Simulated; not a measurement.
Single-point calculation, with input and output: Rh

The run: single-point calculation of Rh (P1, 8 atoms in the cell). Method and program: DFT PBEsol, scalar-relativistic, plane waves, PAW, PAW set soft_1, no spin polarisation.

The structure derives from a Materials Project entry. Figures and captions count atoms from 1; the log counts them from 0 in places.

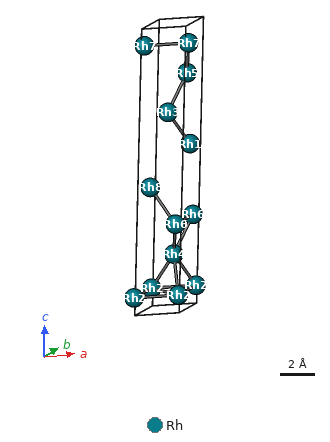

The input geometry (ball-and-stick view of the cell of the calculation, set on other vectors, seen slightly off an axis; atoms are numbered from 1 in the order of the input). Near neighbours in the crystal (not all of them lie inside the picture): Rh has 12 Rh at 2.67 to 2.68 Å; Rh has 10 Rh at 2.20 to 2.68 Å.

### The input
```yaml
crystal:
  lattice:
    - [-2.6755648902, 0.0, 0.0]
    - [-1.3377824451, -2.3171071644, 0.0]
    - [-2.3782799024, -1.5447381096, 17.4550219417]
  atoms:
    - { symbol: Rh, position: [-0.3125, 0.625, 0.5625] }
    - { symbol: Rh, position: [-0.0347222222, 0.9583333333, 0.0625] }
    - { symbol: Rh, position: [-0.0486111111, -0.125, 0.6875] }
    - { symbol: Rh, position: [0.2291666667, 0.2083333333, 0.1875] }
    - { symbol: Rh, position: [-0.4513888889, -0.5416666667, 0.8125] }
    - { symbol: Rh, position: [-0.1736111111, -0.2083333333, 0.3125] }
    - { symbol: Rh, position: [0.1458333333, 0.0416666667, 0.9375] }
    - { symbol: Rh, position: [0.4236111111, 0.375, 0.4375] }
basis:
  ecutwfc: 420
kpoints:
  mp_grid: { grid: [16, 16, 3] }
hamiltonian:
  xc: pbesol
  pseudopotentials: { kind: paw, paw: { folder: soft_1 } }
scf:
  occupations: { method: gaussian, width: 0.15 }
output:
  forces: true
  stress: true
  eigenvalues: true
  write_density: true
  write_potential: true
  elf: true
  volumetric_format: npy
```

Run as:
```bash
dft run input.yaml --threads 4 --pin off --max-ram 8192MiB --backend cpu --events-out ev --progress --plain --runs-dir out
```

### The program's output
```
Warning: [file] the record states the generating functional pbe (its physics header spells it `PBE`), which answers neither for hamiltonian.xc's functional nor for the pbesol family's — results may be inconsistent (PPs are generated against a specific XC)
Engine: dft, aarch64-unknown-linux-gnu
Pseudopotentials: kind: paw
Pseudopotential: Rh, paw, valence charge 17, recommended cutoff 420 eV (normal), [file]
Functional definition: PBEsol
  exchange = pbesol_x
  correlation = pbesol_c
Crystal: 8 atoms, lattice volume = 108.214 Å³
Basis set: ecut = 420 eV, 2149 PW (Γ), exchange–correlation on 36×36×240 points (8 copies of the dense FFT grid, shifted against one another)
Bands: 82, of which v1, the nominal top of the filled ones, is band 68 counted from 1 (67 counted from 0)
Symmetry: 1 space group operations
Space group: P1 (ITA 1), of the structure as read, at distance tolerance 4.8e-5 Å
k-points: 386 of 768 (time reversal used)
Non-local potential: Rh, projectors of the file, l = 0: 3, l = 1: 2, l = 2: 2, l = 3: 1
PAW form: soft (Blöchl's): semilocal exchange-correlation on the pseudo side does not see the compensation charge
PAW frozen core: Rh, regenerated for the run's functional, and the local potential with it (the file was generated under x = pbe(κ = 0.804, μ = 0.2195149727645171), c = pbe(β = 0.06672455060314922))
PAW one-centre angular grid: Rh, 590 points (default); XC on 64 Gauss nodes
Initial density: superposition of atomic densities (chi_scale 0.1, normalization cell)
Initial wavefunctions: pseudopotential atomic-orbital guess
Functional: x = pbesol(κ = 0.804, μ = 0.12345679012345678), c = pbesol(β = 0.046)
SCF iter   1: F=—  HF=-50713.833502 eV  |F-HF|=—  |Δ(HF+E_count)|=         —  Δρ=1.18e-1  dr2=1.45e1  ethr=3.10e-3  ⟨swp⟩=5.3  Hψ=98004  notcnv=0  defer=88
preconditioner: auto → Kerker (q_TF=auto, 2.834 Å⁻¹)  [metal: Δε(μ)=0.001 eV  Ē_g=6.812 eV  σ=0.150 eV  W_gap=0.00  n_scr=40 (ndim 8)  ℏωp=30.3 eV  f_vac=0.000  D(μ)=10.01/eV (n_scr^D=124)]
SCF iter   2: F=—  HF=-50710.227868 eV  |F-HF|=—  |Δ(HF+E_count)|=    3.61e0  Δρ=5.43e-2  dr2=2.98e0  ethr=3.10e-3  ⟨swp⟩=2.0  Hψ=54369  notcnv=0  defer=1197
SCF iter   3: F=—  HF=-50709.406885 eV  |F-HF|=—  |Δ(HF+E_count)|=   8.21e-1  Δρ=1.04e-2  dr2=6.19e-2  ethr=2.19e-3  ⟨swp⟩=2.0  Hψ=48168  notcnv=0  defer=1197
SCF iter   4: F=—  HF=-50709.405358 eV  |F-HF|=—  |Δ(HF+E_count)|=   1.53e-3  Δρ=1.28e-3  dr2=3.16e-3  ethr=4.55e-5  ⟨swp⟩=2.0  Hψ=48855  notcnv=0  defer=1108
SCF iter   5: F=—  HF=-50709.405166 eV  |F-HF|=—  |Δ(HF+E_count)|=   1.91e-4  Δρ=3.52e-4  dr2=5.70e-4  ethr=2.32e-6  ⟨swp⟩=2.3  Hψ=48449  notcnv=0  defer=1108
SCF iter   6: F=—  HF=-50709.405159 eV  |F-HF|=—  |Δ(HF+E_count)|=   7.45e-6  Δρ=9.11e-5  dr2=4.10e-5  ethr=4.19e-7  ⟨swp⟩=1.0  Hψ=30517  notcnv=0  defer=1108
SCF iter   7: F=—  HF=-50709.405190 eV  |F-HF|=—  |Δ(HF+E_count)|=   3.08e-5  Δρ=2.24e-5  dr2=2.76e-6  ethr=3.01e-8  ⟨swp⟩=1.0  Hψ=30591  notcnv=0  defer=1108
SCF iter   8: F=-50709.405190 eV  HF=-50709.405190 eV  |F-HF|=7.20e-8  |Δ(HF+E_count)|=   1.96e-8  Δρ=6.21e-6  dr2=9.20e-8  ethr=7.35e-11  ⟨swp⟩=12.1  Hψ=198308  notcnv=0
SCF 1 converged in 8 iterations: F = -50709.405190 eV  dr2 = 9.20e-8
  greatest PAW one-centre occupation: 0.999 electrons in one spin orbital (limit 2), on the Rh atom at site 5 (counted from 0), in its partial waves of l = 0
```

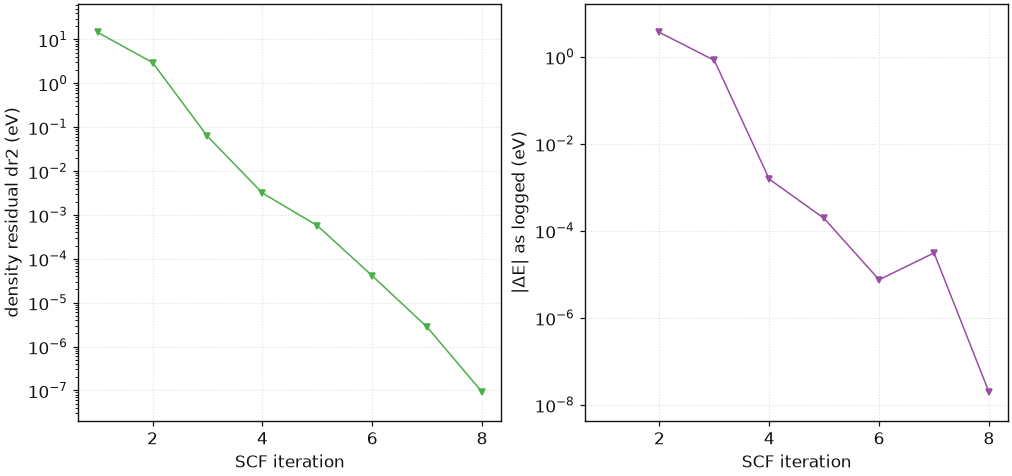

Convergence of the self-consistent field: density residual dr2 and size of the energy change against the SCF iteration. The residual falls at every step.

```
SCF converged after 8 iterations
Free energy (F): -50709.405190 eV
Harris-Foulkes:  -50709.405190 eV  (|F-HF|=7.20e-8)
Internal energy: -50709.277534 eV  (E = F + TS)
E sigma→0 (E₀):  -50709.341362 eV
Entropy (-TS):   -0.127655 eV (-15.957 meV/atom)
Fermi energy:    22.786878 eV
--- Per-component energies (eV) ---
  E_band       = -641.654578
  E_kinetic    = 4307.603167
  E_local      = -11686.271952  (includes V_loc(G=0)·N_el)
  E_nonlocal   = 2403.253079
  E_hartree    = 4339.951687
  E_xc         = -1608.346541
  E_vxc        = -2025.725149  (∫ρ·V_xc dr)
  E_paw        = -28323.412947  (= ΣΔE_a)
  E_vpaw       = -2320.406761  (= ΣTr[D̂ρ^β])
  E_aug_tail   = 0.000366  (compensation charges beyond the density's cutoff)
  E_ewald      = -20144.263998
  E_core_change = 2.209604  (= ΣΔE_core)
  E_smearing   = -0.127655  (= −TS)
  E_closure    = 0.000000  (closes the sum)
  Σ components = -50709.405190   (vs F -50709.405190, Δ=0.00e0)
--- Forces (eV/Å), atoms counted from 1 ---
  atom   1  Rh    -0.00750207     0.00382978    -0.01436667
  atom   2  Rh     0.07867213     0.00771406     3.73013388
  atom   3  Rh    -0.02519450    -0.00316244    -0.12973874
  atom   4  Rh     0.13670345    -0.00172868     0.03233069
  atom   5  Rh    -0.06746852    -0.00212811     0.20832163
  atom   6  Rh    -0.03478128    -0.00634387    -0.02423598
  atom   7  Rh    -0.09275938     0.00214159    -3.77254280
  atom   8  Rh     0.01232917    -0.00032270    -0.02989913
  max |Σ_I F_I| component: 2.90e-6 eV/Å
--- Stress (GPa, compression-positive) ---
        1.134126       0.017230       1.279038
        0.017230       0.909604      -0.033454
        1.279039      -0.033454      11.776454
  P = ⅓ Tr σ = 4.6067 GPa (46.067 kbar)
--- Band table (eV; the first three rows and the last of 386) ---
  k-point 0: bands = ["-56.2347", "-56.1033", "-56.0760", "-56.0471", "-56.0417", "-56.0021", "-55.9968", "-55.9609", "-24.9196", "-24.3102", "-24.2216", "-24.0182", "-23.9410", "-23.7021", "-23.7010", "-23.6980", "-23.6698", "-23.6691", "-23.6489", "-23.6401", "-23.6375", "-23.6263", "-23.6255", "-23.5921", "-23.5892", "-23.5822", "-23.5808", "-23.5621", "-23.5609", "-23.5362", "-23.5317", "-23.5219", "14.5914", "15.1944", "15.2010", "16.1004", "16.4112", "16.4949", "16.5310", "17.0296", "17.9820", "19.3828", "19.4291", "19.5101", "19.5218", "19.5364", "19.5385", "19.5500", "19.5888", "19.6123", "19.6176", "19.6569", "19.7587", "19.8261", "19.8666", "19.8807", "19.9049", "19.9724", "19.9948", "20.1071", "20.1782", "20.8405", "21.0025", "21.4033", "21.4125", "21.5589", "21.6759", "21.7011", "21.8027", "21.8685", "21.9255", "22.4498", "22.4990", "22.6289", "22.6563", "23.1129", "23.1170", "23.2417", "23.3356", "23.3904", "31.6568", "33.8461"]
  k-point 1: bands = ["-56.2347", "-56.1037", "-56.0730", "-56.0570", "-56.0313", "-56.0095", "-55.9925", "-55.9611", "-24.9196", "-24.3185", "-24.1939", "-24.0749", "-23.8744", "-23.7618", "-23.7022", "-23.6956", "-23.6692", "-23.6687", "-23.6434", "-23.6415", "-23.6226", "-23.6212", "-23.6104", "-23.5977", "-23.5958", "-23.5759", "-23.5748", "-23.5641", "-23.5630", "-23.5362", "-23.5320", "-23.5289", "14.6627", "14.8727", "15.5921", "15.9652", "16.3260", "16.5116", "16.5705", "17.0438", "17.9728", "19.3533", "19.3828", "19.5048", "19.5128", "19.5350", "19.5461", "19.5870", "19.6038", "19.6203", "19.6827", "19.7019", "19.7554", "19.7949", "19.8906", "19.8996", "19.9595", "19.9740", "20.0625", "20.1251", "20.1850", "20.7073", "20.8402", "21.1494", "21.4293", "21.4476", "21.6578", "21.6672", "21.8998", "21.9546", "22.3571", "22.4023", "22.4965", "22.7748", "22.7790", "23.0084", "23.0317", "23.1357", "23.2880", "23.3615", "31.9611", "32.8557"]
  k-point 2: bands = ["-56.2314", "-56.0994", "-56.0722", "-56.0444", "-56.0381", "-55.9999", "-55.9943", "-55.9587", "-24.9151", "-24.3022", "-24.2144", "-24.0203", "-23.9405", "-23.7300", "-23.7090", "-23.7032", "-23.6908", "-23.6768", "-23.6633", "-23.6556", "-23.6456", "-23.6440", "-23.6318", "-23.6051", "-23.5977", "-23.5955", "-23.5865", "-23.5829", "-23.5664", "-23.5514", "-23.5394", "-23.5223", "14.7341", "15.2867", "15.3790", "16.2141", "16.5375", "16.6112", "16.6547", "17.1420", "17.9939", "19.1913", "19.2736", "19.3779", "19.4144", "19.4538", "19.5185", "19.5768", "19.6399", "19.6489", "19.6736", "19.7103", "19.7943", "19.8162", "19.8491", "19.9313", "19.9847", "20.0509", "20.0884", "20.1270", "20.2037", "20.5626", "20.8874", "21.2074", "21.2923", "21.3745", "21.3934", "21.6870", "21.7476", "21.8872", "21.9953", "22.2375", "22.4723", "22.6522", "22.8843", "23.1115", "23.1297", "23.2588", "23.7057", "24.5041", "31.6390", "33.8206"]
  k-point 385: bands = ["-56.1483", "-55.9897", "-55.9732", "-55.9606", "-55.9561", "-55.9473", "-55.9379", "-55.9051", "-24.8185", "-24.3427", "-24.3214", "-24.2978", "-24.2678", "-24.2316", "-24.2187", "-24.1657", "-24.1332", "-23.9266", "-23.8728", "-23.8653", "-23.8608", "-23.8404", "-23.8014", "-23.7767", "-23.7665", "-23.7482", "-23.7283", "-23.7096", "-23.7058", "-23.6772", "-23.6500", "-23.5714", "16.1263", "16.3728", "16.4788", "16.5459", "16.6662", "16.7408", "16.8564", "17.0312", "17.1493", "17.2962", "17.6575", "17.8714", "18.2294", "18.5651", "19.0121", "19.2725", "19.4350", "19.6540", "19.8113", "20.2230", "20.4221", "20.6599", "20.9077", "21.4448", "21.6295", "21.7021", "22.1784", "22.3839", "23.0634", "23.1249", "23.2987", "23.3494", "23.3815", "23.4212", "23.5043", "23.5523", "23.6239", "23.6347", "23.6960", "23.8111", "24.1103", "25.1594", "25.3978", "25.9503", "26.8932", "27.1055", "27.3886", "28.1012", "30.5053", "31.9812"]
```

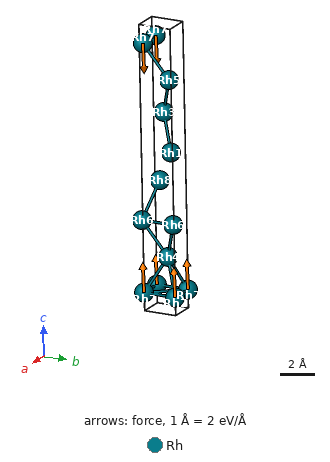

Forces on the atoms as orange arrows (ball-and-stick view of the cell of the calculation, set on other vectors, seen slightly off an axis; atoms are numbered from 1 in the order of the input); the smallest are left out. The largest act on Rh7 (3.77 eV/Å); Rh2 (3.73 eV/Å). The geometry is not a stationary point of this energy.

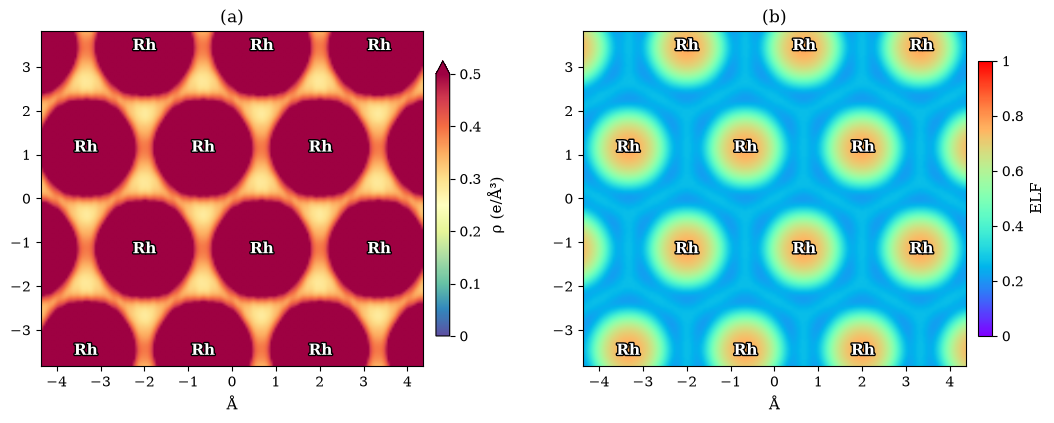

(a) valence pseudo-density; (b) electron localisation function on the (001) plane of the conventional cell. Away from the nuclei the density in this plane falls to 0.28 e/Å³ at its lowest. The strong features right at Rh lie inside the PAW spheres (semicore, d or f shells) and say nothing about bonding. In a PAW calculation such maps are meaningful between the atoms, not at the nuclei.

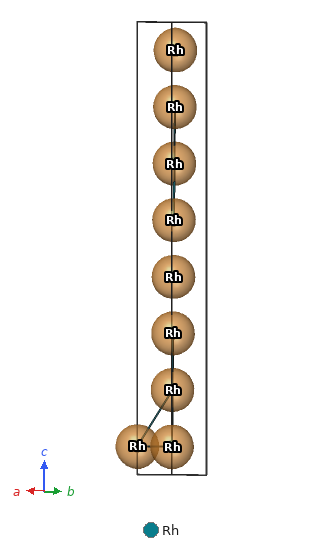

Isosurface of the valence charge density (pseudo) at 1.5 e/Å³ (orange), seen along [110]. Sticks mark near contacts. The outline is the cell set on symmetry axes. At this value the density breaks into separate islands; it holds about 70 % of the electrons treated as valence (semicore included). It is pinched off along the Rh–Rh (2.20 Å) contacts. On the grid the lowest density along these lines, outside the cores, is 0.99 e/Å³ (Rh–Rh, 2.20 Å).

### Results in brief

```json
{"quantity": "outcome", "value": "converged"}
{"quantity": "space group (tolerance 0.01 Å)", "value": "P1 (1)"}
{"quantity": "electrons treated", "value": "136"}
{"quantity": "free energy", "value": "−50709.4052 eV"}
{"quantity": "Fermi energy", "value": "22.787 eV"}
{"quantity": "gap on the k-point mesh", "value": "none (metallic)"}
{"quantity": "pressure", "value": "4.61 GPa"}
{"quantity": "largest force (length of the vector)", "value": "3.774 eV/Å"}
{"quantity": "hardware", "value": "4 threads of Arm Neoverse V1, 24 GiB of memory available, shared host"}
{"quantity": "wall time", "value": "2 min (CPU time 8 min)"}
{"quantity": "peak memory", "value": "2.3 GiB"}
```

### Remarks

The program warns: the PAW datasets were made with another functional.
